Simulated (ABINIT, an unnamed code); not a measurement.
# NaHO (R3m): Bethe-Salpeter spectra with ABINIT, part 2 of 3

Aim: the absorption spectrum of NaHO (R3m) with electron-hole interaction, and what each part of the kernel does.

ABINIT 10.8.3.22 (patched build) and the unnamed code; LDA and many-body steps on it, plane waves. Known limits of the many-body steps: not at the basis limit; coarse k mesh; bindings not settled in the k mesh.

So far. Step 5 (Excitons): The lowest state lies at 4.538 eV, 1.469 eV under the direct gap. Step 6 (Triplet (no exchange term)): The lowest triplet lies at 4.486 eV; without spin-orbit coupling triplets are dark, so no spectrum is read.

**7. Beyond Tamm-Dancoff**

Level of this step: Bethe-Salpeter equation on LDA with a scissors shift, plane waves, norm-conserving pseudopotentials (ABINIT).

run.abi reads:

```
acell 3*1.0 Angstrom
rprim 
  1.905653384186 1.100229494321 2.540512334809
  -1.905653384186 1.100229494321 2.540512334809
  -0.000000000000 -2.200458988704 2.540512334782
ntypat 3
znucl 11 1 8
natom 3
typat 1 2 3
xred 
  0.014030000000 0.014030000000 0.014030000000
  0.613306000000 0.613306000000 0.613306000000
  0.485869000000 0.485869000000 0.485869000000
pp_dirpath "pseudos"
pseudos "Na.upf, H.upf, O.upf"
ecut 38
ngkpt 4 4 4
nshiftk 1
shiftk 0 0 0
kptopt 1
chksymbreak 0
istwfk *1
occopt 1
irdwfk 1
optdriver 99
bs_calctype 1
mbpt_sciss 2.932 eV
bs_loband 7
nband 10
bs_exchange_term 1
bs_coulomb_term 11
bs_coupling 1
bs_algorithm 1
bs_freq_mesh 0 10 0.1 eV
zcut 0.15 eV
ecuteps 3.6
ecutwfn 19
inclvkb 2
irdscr 1
indata_prefix "in"
outdata_prefix "out"
tmpdata_prefix "tmp"
```

Command:

```bash
> abinit run.abi > log
```

Numbers of over 12 decimals in the logs are rounded to 6 here.

Output:

```text
.Version 10.8.3.22 of ABINIT. v10.8.2 released Aug 2026.

 Symmetries : space group R3 m (#160); Bravais hR (rhombohedral)
[... echo of the input left out ...]
== DATASET  1 ==================================================================
-   mpi_nproc: 1, omp_nthreads: -1 (-1 if OMP is not activated)

--- !DatasetInfo
iteration_state: {dtset: 1, }
dimensions: {natom: 3, nkpt: 13, mband: 10, nsppol: 1, nspinor: 1, nspden: 1, mpw: 864, }
cutoff_energies: {ecut:  19.0, pawecutdg:  -1.0, }
electrons: {nelect:   1.60000000E+01, charge:   0.00000000E+00, occopt:   1.00000000E+00, tsmear:   1.00000000E-02, }

 Exciton: Calculation of dielectric properties by solving the Bethe-Salpeter equation
 in frequency domain and reciprocal space on a transitions basis set.
 Based on a program developed by L. Reining, V. Olevano, F. Sottile,
 S. Albrecht, and G. Onida. Incorporated in ABINIT by M. Giantomassi.

.Using double precision arithmetic ; gwpc =  8

[... cell and pseudopotentials left out ...]
--------------------------------------------------------------------------------

 ==== K-mesh for the wavefunctions ====
 Number of points in the irreducible wedge :    13
[... list of points left out ...]
 Together with  6 symmetry operations and time-reversal symmetry
 yields    64 points in the full Brillouin Zone.

 ==== Q-mesh for the screening function ====
 Number of points in the irreducible wedge :    13
[... list of points left out ...]
 Together with  6 symmetry operations and time-reversal symmetry
 yields    64 points in the full Brillouin Zone.

 vcoul_init : cutoff-mode = AUXILIARY_FUNCTION
 q-points for optical limit:   1
     1)      0.000010    0.000020    0.000030
 setmesh: FFT mesh size selected  =    18x   18x   18
          total number of points  =         5832

[...]
q = (  0.000000  0.910955  0.000000) [r.l.u.]
 q = (  0.000000  0.000000  0.910955) [r.l.u.]
 q = (  0.573143 -0.573143 -0.000000) [r.l.u.]
 q = (  0.330904  0.330904 -0.661808) [r.l.u.]
 q = (  0.764083  0.764083  0.764083) [r.l.u.]
 Number of electrons calculated from density =   15.9624; Expected =   16.0000
 average of density, n =  0.074012
 r_s =    1.4775
 omega_plasma =   26.2426 [eV]

. Writing resonant excitonic Hamiltonian on file out_BSR; file size=   0.00 [Gb].
. Writing coupling excitonic Hamiltonian on file out_BSC; file size=   0.00 [Gb].
. Direct diagonalization of the full excitonic Hamiltonian, Matrix size= 512
. Using LAPACK sequential version to solve FHv = ev with H positive definite.
 First excitonic eigenvalue:    4.54 [eV].
 Last  excitonic eigenvalue:   14.47 [eV].

 GW  direct gap       6.01  0.00 [eV]
 EXC direct gap       4.54  0.00 [eV]
 EXC binding energy   1.47  0.00 [eV]

 Excitonic eigenvalues up to the GW energy gap [eV]
257 (  4.54  0.00)
258 (  4.54  0.00)
259 (  5.94  0.00)
260 (  5.94  0.00)

 Macroscopic dielectric function:
 omega [eV] <KS_RPA_nlf>  <GW_RPA_nlf>  <BSE>
   0.0000   2.0321   0.0000   1.6890   0.0000   1.9459   0.0000
   0.1000   2.0325   0.0012   1.6891   0.0003   1.9462   0.0008
   0.2000   2.0336   0.0024   1.6894   0.0005   1.9470   0.0016
[...]
0.8000   2.0586   0.0105   1.6947   0.0022   1.9628   0.0065
   0.9000   2.0661   0.0121   1.6963   0.0024   1.9675   0.0074

 Writing KS-RPA macroscopic dielectric function without local fields to file: out_RPA_NLF_MDF
 Writing GW-RPA macroscopic dielectric function without local fields to file: out_GW_NLF_MDF
 Writing EXC Macroscopic dielectric function to file: out_EXC_MDF

== END DATASET(S) ==============================================================
================================================================================

 -outvars: echo values of variables after computation  --------
           etotal      0.0000000000E+00
            nband          10
             nkpt          13
          spgroup         160
 [... the other variables as echoed above ...]

 Calculation completed.
```

Hardware: 1 MPI rank of Arm Neoverse V2, shared host.

This step gave:

| Quantity | Value |
| --- | --- |
| direct gap of the transition levels | 6.007 eV |
| transitions in the window | 256 |
| lowest state | 4.54 eV |
| binding of the lowest state below the direct gap | 1.467 eV |
| Coulomb term of one mesh cell | 1.366 eV |

The binding is 1.1 times the screened Coulomb term of one mesh cell (1.37 eV), so it is not shown settled.

The lowest state lies at 4.540 eV, 1.467 eV under the direct gap.

**8. RPA with local fields (no direct term)**

Changes to run.abi since step 7:

```diff
@@ -27,9 +27,9 @@
 mbpt_sciss 2.932 eV
-bs_loband 7
+bs_loband 6
 nband 10
 bs_exchange_term 1
-bs_coulomb_term 11
-bs_coupling 1
-bs_algorithm 1
-bs_freq_mesh 0 10 0.1 eV
+bs_coulomb_term 0
+bs_coupling 0
+bs_algorithm 2
+bs_freq_mesh 0 12 0.1 eV
 zcut 0.15 eV
@@ -39,2 +39,4 @@
 irdscr 1
+bs_haydock_niter 300
+bs_haydock_tol -0.02 0
 indata_prefix "in"
```

Command:

```bash
> abinit run.abi > log
```

Output:

```text
.Version 10.8.3.22 of ABINIT. v10.8.2 released Aug 2026.

 Symmetries : space group R3 m (#160); Bravais hR (rhombohedral)
[... echo of the input left out ...]
== DATASET  1 ==================================================================
-   mpi_nproc: 1, omp_nthreads: -1 (-1 if OMP is not activated)

--- !DatasetInfo
iteration_state: {dtset: 1, }
dimensions: {natom: 3, nkpt: 13, mband: 10, nsppol: 1, nspinor: 1, nspden: 1, mpw: 864, }
cutoff_energies: {ecut:  19.0, pawecutdg:  -1.0, }
[...]
0.1000   2.1891   0.0012   1.8119   0.0003   1.7961   0.0003
   0.2000   2.1904   0.0025   1.8122   0.0006   1.7963   0.0005
[...]
0.8000   2.2162   0.0109   1.8180   0.0023   1.8018   0.0022
   0.9000   2.2240   0.0125   1.8196   0.0026   1.8034   0.0025

== END DATASET(S) ==============================================================
================================================================================

 -outvars: echo values of variables after computation  --------
           etotal      0.0000000000E+00
            nband          10
             nkpt          13
          spgroup         160
 [... the other variables as echoed above ...]

 Calculation completed.
```

This step gave:

| Property | Result |
| --- | --- |
| direct gap of the transition levels | 6.007 eV |
| transitions in the window | 384 |

**9. Dielectric constant by perturbation theory**

This step: unnamed code; DFT, LDA, linear response to an electric field, plane waves, PAW.

The response to a uniform field gives ε∞, a yardstick for the screening that GW builds on its mesh.

input.yaml reads:

```yaml
crystal:
  lattice:
    - [1.9056533842, 1.1002294943, 2.5405123348]
    - [-1.9056533842, 1.1002294943, 2.5405123348]
    - [0.0, -2.2004589887, 2.5405123348]
  atoms:
    - { symbol: Na, position: [0.01403, 0.01403, 0.01403] }
    - { symbol: H, position: [0.613306, 0.613306, 0.613306] }
    - { symbol: O, position: [0.485869, 0.485869, 0.485869] }
kpoints:
  mp_grid: { grid: [8, 8, 8] }
hamiltonian:
  xc: lda
scf:
  occupations: { method: fixed }
dielectric: {}
```

Command:

```bash
> dft run input.yaml --threads 1 --pin off --max-ram 1382MiB --backend cpu --events-out ev --progress --plain --runs-dir out
```

Output:

```text
Engine: dft, aarch64-unknown-linux-gnu
Pseudopotentials: kind: paw
Pseudopotential: Na, paw, valence charge 9, recommended cutoff 420 eV (normal), Na.paw
Pseudopotential: H, paw, valence charge 1, recommended cutoff 420 eV (normal), H.paw
Pseudopotential: O, paw, valence charge 6, recommended cutoff 420 eV (normal), O.paw
Functional definition: SPW92
  exchange = slater_x
  correlation = pw_c
[...]
0.00000    1.03522    0.00000
         0.00000    0.00000    1.01149
    site 1:
         0.35595    0.00000   -0.00000
         0.00000    0.35595    0.00000
         0.00000    0.00000    0.12694
    site 2:
        -1.39117    0.00000    0.00000
         0.00000   -1.39117   -0.00000
         0.00000   -0.00000   -1.13843
  Z* charge neutrality: 1.806e-5 e pre-enforcement
  k-mesh period / interband length: 30.5 Å / 1.47 Å = 20.70 at k = (0.0000, 0.0000, 0.0000), direct gap 3.068 eV — 14 or more, which is no proof of convergence
[key lines of the parts left out:]
SCF converged after 7 iterations
Free energy (F): -2038.816758 eV
Fermi energy:    1.387639 eV
```

It took 18 s on 1 thread; peak memory 0.38 GiB.

The field response gives a mean ε∞ of 2.50, which the model screening below takes as its input.

**10. Model screening**

This step: ABINIT 10.8.3.22 (patched build); Bethe-Salpeter equation on LDA with a scissors shift, plane waves, norm-conserving pseudopotentials.

Changes to run.abi since step 8:

```diff
@@ -30,3 +30,3 @@
 bs_exchange_term 1
-bs_coulomb_term 0
+bs_coulomb_term 21
 bs_coupling 0
@@ -38,3 +38,4 @@
 inclvkb 2
-irdscr 1
+mdf_epsinf 2.5
+irdden 1
 bs_haydock_niter 300
```

Command:

```bash
> abinit run.abi > log
```

Output:

```text
.Version 10.8.3.22 of ABINIT. v10.8.2 released Aug 2026.

 Symmetries : space group R3 m (#160); Bravais hR (rhombohedral)
[... echo of the input left out ...]
== DATASET  1 ==================================================================
-   mpi_nproc: 1, omp_nthreads: -1 (-1 if OMP is not activated)

--- !DatasetInfo
iteration_state: {dtset: 1, }
dimensions: {natom: 3, nkpt: 13, mband: 10, nsppol: 1, nspinor: 1, nspden: 1, mpw: 864, }
cutoff_energies: {ecut:  19.0, pawecutdg:  -1.0, }
[...]
0.1000   2.1891   0.0012   1.8119   0.0003   2.0825   0.0008
   0.2000   2.1904   0.0025   1.8122   0.0006   2.0833   0.0015
[...]
0.8000   2.2162   0.0109   1.8180   0.0023   2.0990   0.0064
   0.9000   2.2240   0.0125   1.8196   0.0026   2.1035   0.0073

== END DATASET(S) ==============================================================
================================================================================

 -outvars: echo values of variables after computation  --------
           etotal      0.0000000000E+00
            nband          10
             nkpt          13
          spgroup         160
 [... the other variables as echoed above ...]

 Calculation completed.
```

This step gave:

- direct gap of the transition levels: 6.007 eV
- transitions in the window: 384
- Coulomb term of one mesh cell: 1.290 eV

The ε₂ has structure finer than the step of the table below, so its rows give means over 1 eV, whole bins alone (the curve runs from 0 to 11.9 eV). Peaks (eV: height): BSE 4.6: 3.79, 6.0: 3.47, 7.3: 2.12, 9.0: 3.40, 10.0: 1.68, 11.5: 2.05; no electron-hole interaction 6.0: 1.80, 7.7: 2.13, 8.5: 1.93, 10.5: 3.07, 11.3: 2.88; Kohn-Sham, no shift 3.1: 1.75, 4.7: 2.05, 5.6: 2.00, 7.6: 3.02, 8.3: 2.92, 10.0: 3.04, 11.3: 1.72.

Mean over the three Cartesian directions of q; broadening 0.15 eV; transition window only. Limits: finite bands, cutoff and mesh; coarse k mesh; exciton not shown settled in the k mesh. ε₂ against photon energy; means over each step:

| photon energy (eV) | BSE | no electron-hole interaction | Kohn-Sham, no shift |
| --- | --- | --- | --- |
| 1 | 0.00784 | 0.00283 | 0.0138 |
| 2 | 0.0198 | 0.00624 | 0.0569 |
| 3 | 0.0512 | 0.0114 | 0.708 |
| 4 | 0.469 | 0.0220 | 0.247 |
| 5 | 1.33 | 0.0703 | 1.07 |
| 6 | 1.48 | 0.717 | 1.60 |
| 7 | 1.17 | 0.291 | 1.01 |
| 8 | 1.13 | 1.13 | 2.05 |
| 9 | 2.06 | 1.57 | 1.25 |
| 10 | 1.31 | 1.12 | 2.09 |
| 11 | 1.27 | 1.97 | 1.23 |

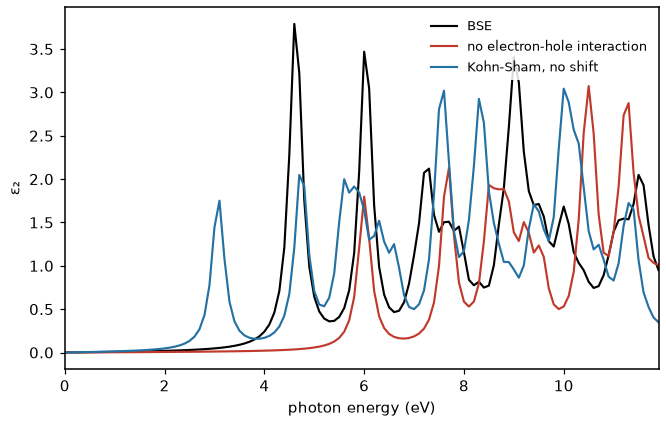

ε₂ against photon energy.

**11. Empty states on the mesh, 6×6×6 mesh, 23 bands**

This step: DFT, LDA, plane waves, norm-conserving pseudopotentials.

run.abi reads:

```
acell 3*1.0 Angstrom
rprim 
  1.905653384186 1.100229494321 2.540512334809
  -1.905653384186 1.100229494321 2.540512334809
  -0.000000000000 -2.200458988704 2.540512334782
ntypat 3
znucl 11 1 8
natom 3
typat 1 2 3
xred 
  0.014030000000 0.014030000000 0.014030000000
  0.613306000000 0.613306000000 0.613306000000
  0.485869000000 0.485869000000 0.485869000000
pp_dirpath "pseudos"
pseudos "Na.upf, H.upf, O.upf"
ecut 38
ngkpt 6 6 6
nshiftk 1
shiftk 0.11 0.21 0.31
kptopt 3
chksymbreak 0
iscf -2
irdden 1
istwfk *1
nband 23
nbdbuf 4
tolwfr 1e-09
nstep 60
prtvol 0
indata_prefix "in"
outdata_prefix "out"
tmpdata_prefix "tmp"
```

Command:

```bash
> abinit run.abi > log
```

Output:

```text
.Version 10.8.3.22 of ABINIT. v10.8.2 released Aug 2026.

 Symmetries : space group R3 m (#160); Bravais hR (rhombohedral)
[... echo of the input left out ...]
== DATASET  1 ==================================================================
-   mpi_nproc: 1, omp_nthreads: -1 (-1 if OMP is not activated)

--- !DatasetInfo
iteration_state: {dtset: 1, }
dimensions: {natom: 3, nkpt: 216, mband: 23, nsppol: 1, nspinor: 1, nspden: 1, mpw: 2429, }
cutoff_energies: {ecut:  38.0, pawecutdg:  -1.0, }
[...]
-1.81050   -0.79967   -0.79963   -0.79893   -0.64429   -0.14721   -0.02686   -0.02607
   0.09033    0.43972    0.44769    0.46000    0.60105    0.62723    0.63609    0.71143
   0.71592    0.82337    0.93537    0.94506    0.95969    1.06663    1.26050
 prteigrs : prtvol=0 or 1, do not print more k-points.

== END DATASET(S) ==============================================================
================================================================================

 -outvars: echo values of variables after computation  --------
            nband          23
             nkpt         216
          spgroup         160
 [... the other variables as echoed above ...]

 Calculation completed.
```

Numbers from this step:

```
gap                                                           : 3.167 eV
k of the valence top                                          : 0.0183, 0.035, 0.0517
k of the conduction bottom                                    : 0.0183, 0.035, 0.0517
least direct gap                                              : 3.167 eV
k points computed                                             : 216
lowest point of the top converged band, above the valence top : 23.92 eV
```

On this mesh the gap is 3.167 eV.

**12. Denser, shifted k mesh (6×6×6)**

This step: Bethe-Salpeter equation on LDA with a scissors shift, plane waves, norm-conserving pseudopotentials.

Changes to run.abi since step 11:

```diff
@@ -21,10 +21,23 @@
 chksymbreak 0
-iscf -2
+istwfk *1
+occopt 1
+irdwfk 1
+optdriver 99
+bs_calctype 1
+mbpt_sciss 2.932 eV
+bs_loband 6
+nband 10
+bs_exchange_term 1
+bs_coulomb_term 21
+bs_coupling 0
+bs_algorithm 2
+bs_freq_mesh 0 12 0.1 eV
+zcut 0.15 eV
+ecuteps 3
+ecutwfn 19
+inclvkb 2
+mdf_epsinf 2.5
 irdden 1
-istwfk *1
-nband 23
-nbdbuf 4
-tolwfr 1e-09
-nstep 60
-prtvol 0
+bs_haydock_niter 300
+bs_haydock_tol -0.02 0
 indata_prefix "in"
```

Command:

```bash
> abinit run.abi > log
```

Output:

```text
.Version 10.8.3.22 of ABINIT. v10.8.2 released Aug 2026.

 Symmetries : space group R3 m (#160); Bravais hR (rhombohedral)
[... echo of the input left out ...]
== DATASET  1 ==================================================================
-   mpi_nproc: 1, omp_nthreads: -1 (-1 if OMP is not activated)

--- !DatasetInfo
iteration_state: {dtset: 1, }
dimensions: {natom: 3, nkpt: 216, mband: 10, nsppol: 1, nspinor: 1, nspden: 1, mpw: 862, }
cutoff_energies: {ecut:  19.0, pawecutdg:  -1.0, }
[...]
0.1000   2.0983   0.0009   1.7659   0.0002   2.0359   0.0007
   0.2000   2.0992   0.0018   1.7662   0.0005   2.0366   0.0014
[...]
0.8000   2.1181   0.0078   1.7711   0.0020   2.0504   0.0056
   0.9000   2.1236   0.0089   1.7726   0.0023   2.0543   0.0064

== END DATASET(S) ==============================================================
================================================================================

 -outvars: echo values of variables after computation  --------
           etotal      0.0000000000E+00
            nband          10
             nkpt         216
          spgroup         160
 [... the other variables as echoed above ...]

 Calculation completed.
```

This step gave:

* direct gap of the transition levels: 6.100 eV
* transitions in the window: 1296
* Coulomb term of one mesh cell: 0.8603 eV

**13. Empty states on the mesh, 6×6×6 mesh, 23 bands**

This step: DFT, LDA, plane waves, norm-conserving pseudopotentials.

Changes to run.abi since step 12:

```diff
@@ -21,23 +21,10 @@
 chksymbreak 0
+iscf -2
+irdden 1
 istwfk *1
-occopt 1
-irdwfk 1
-optdriver 99
-bs_calctype 1
-mbpt_sciss 2.932 eV
-bs_loband 6
-nband 10
-bs_exchange_term 1
-bs_coulomb_term 21
-bs_coupling 0
-bs_algorithm 2
-bs_freq_mesh 0 12 0.1 eV
-zcut 0.15 eV
-ecuteps 3
-ecutwfn 19
-inclvkb 2
-mdf_epsinf 2.5
-irdden 1
-bs_haydock_niter 300
-bs_haydock_tol -0.02 0
+nband 23
+nbdbuf 4
+tolwfr 1e-09
+nstep 60
+prtvol 0
 indata_prefix "in"
```

Command:

```bash
> abinit run.abi > log
```

Output:

```text
.Version 10.8.3.22 of ABINIT. v10.8.2 released Aug 2026.

 Symmetries : space group R3 m (#160); Bravais hR (rhombohedral)
[... echo of the input left out ...]
== DATASET  1 ==================================================================
-   mpi_nproc: 1, omp_nthreads: -1 (-1 if OMP is not activated)

--- !DatasetInfo
iteration_state: {dtset: 1, }
dimensions: {natom: 3, nkpt: 216, mband: 23, nsppol: 1, nspinor: 1, nspden: 1, mpw: 2429, }
cutoff_energies: {ecut:  38.0, pawecutdg:  -1.0, }
[...]
-1.81050   -0.79967   -0.79963   -0.79893   -0.64429   -0.14721   -0.02686   -0.02607
   0.09033    0.43972    0.44769    0.46000    0.60105    0.62723    0.63609    0.71143
   0.71592    0.82337    0.93537    0.94506    0.95969    1.06663    1.26050
 prteigrs : prtvol=0 or 1, do not print more k-points.

== END DATASET(S) ==============================================================
================================================================================

 -outvars: echo values of variables after computation  --------
            nband          23
             nkpt         216
          spgroup         160
 [... the other variables as echoed above ...]

 Calculation completed.
```

Numbers from this step:

| Item | Value |
| --- | --- |
| gap | 3.167 eV |
| k of the valence top | 0.0183, 0.035, 0.0517 |
| k of the conduction bottom | 0.0183, 0.035, 0.0517 |
| least direct gap | 3.167 eV |
| k points computed | 216 |
| lowest point of the top converged band, above the valence top | 23.92 eV |

On this mesh the gap is 3.167 eV.

**14. Denser, shifted k mesh (6×6×6)**

This step: Bethe-Salpeter equation on LDA with a scissors shift, plane waves, norm-conserving pseudopotentials.

Changes to run.abi since step 13:

```diff
@@ -21,10 +21,23 @@
 chksymbreak 0
-iscf -2
+istwfk *1
+occopt 1
+irdwfk 1
+optdriver 99
+bs_calctype 1
+mbpt_sciss 2.932 eV
+bs_loband 6
+nband 10
+bs_exchange_term 1
+bs_coulomb_term 21
+bs_coupling 0
+bs_algorithm 2
+bs_freq_mesh 0 12 0.1 eV
+zcut 0.15 eV
+ecuteps 3
+ecutwfn 19
+inclvkb 2
+mdf_epsinf 2.5
 irdden 1
-istwfk *1
-nband 23
-nbdbuf 4
-tolwfr 1e-09
-nstep 60
-prtvol 0
+bs_haydock_niter 300
+bs_haydock_tol -0.02 0
 indata_prefix "in"
```

Command:

```bash
> abinit run.abi > log
```

Output:

```text
.Version 10.8.3.22 of ABINIT. v10.8.2 released Aug 2026.

 Symmetries : space group R3 m (#160); Bravais hR (rhombohedral)
[... echo of the input left out ...]
== DATASET  1 ==================================================================
-   mpi_nproc: 1, omp_nthreads: -1 (-1 if OMP is not activated)

--- !DatasetInfo
iteration_state: {dtset: 1, }
dimensions: {natom: 3, nkpt: 216, mband: 10, nsppol: 1, nspinor: 1, nspden: 1, mpw: 862, }
cutoff_energies: {ecut:  19.0, pawecutdg:  -1.0, }
[...]
0.1000   2.0983   0.0009   1.7659   0.0002   2.0359   0.0007
   0.2000   2.0992   0.0018   1.7662   0.0005   2.0366   0.0014
[...]
0.8000   2.1181   0.0078   1.7711   0.0020   2.0504   0.0056
   0.9000   2.1236   0.0089   1.7726   0.0023   2.0543   0.0064

== END DATASET(S) ==============================================================
================================================================================

 -outvars: echo values of variables after computation  --------
           etotal      0.0000000000E+00
            nband          10
             nkpt         216
          spgroup         160
 [... the other variables as echoed above ...]

 Calculation completed.
```

Numbers from this step:

```yaml
direct_gap_of_the_transition_levels: 6.100 eV
transitions_in_the_window: 1296
coulomb_term_of_one_mesh_cell: 0.8603 eV
```

(Part 2 of 3 ends here.)

[Paths, hosts, dates, memory and timing lines, banners, echoed tables and standing remarks are left out of the program output.]

[Logs are printed without paths, hosts, clocks, repeated set-up lines and the standing remarks that a program may print on its own settings, such as how far it seeks lower states.]

[Runs of the session that timed out or met a known fault of the program may be left out.]

[Hosts, paths, dates, database ids (printed as entryN), source tags and the programs' standing remarks are cut or masked in the printed files.]

[G0W0 gaps are taken among the corrected bands and points alone; a level outside them can change the order at an edge.]

[Where the unnamed code stands beside ABINIT at settings called matched, ABINIT's density can come from a denser mesh and the files from another edition; pairs whose starting gaps differed by over 0.03 eV were left out, so agreement reads better than it is.]
